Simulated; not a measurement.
# Relaxation around Cd on the Ga site in GaP

Cd on the Ga site in GaP, a crystal with space group F4̄3m: charge state −1, in a supercell of 54 atoms. The atoms were relaxed with r²SCAN.

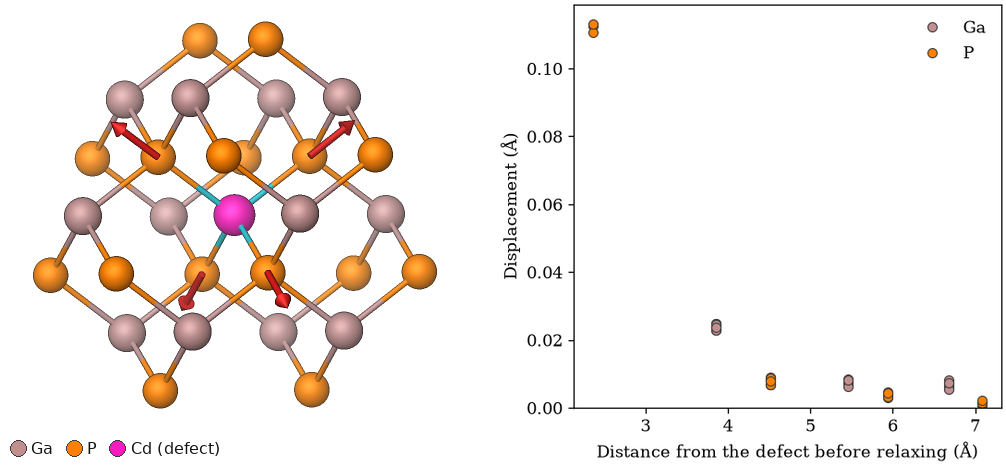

Left: the surroundings of the defect before relaxing, with arrows 13 times as long as the displacements. Right: how far each other atom moves.

The nearest neighbours of the Cd atom are four P. Their distance from it grows from 2.36 to 2.47 Å on average. The largest displacement of another atom is 0.11 Å; beyond 5.8 Å, half the shortest distance between a defect and its periodic image, no atom moves by more than 0.01 Å.

Cost of the run (relaxation of atoms, r2SCAN, CdGa26P27, 54 atoms, charge -1, k-mesh 2×2×2, cutoff 500 eV): 6.3 min of wall time on 4 threads of Arm Neoverse V2, shared host.
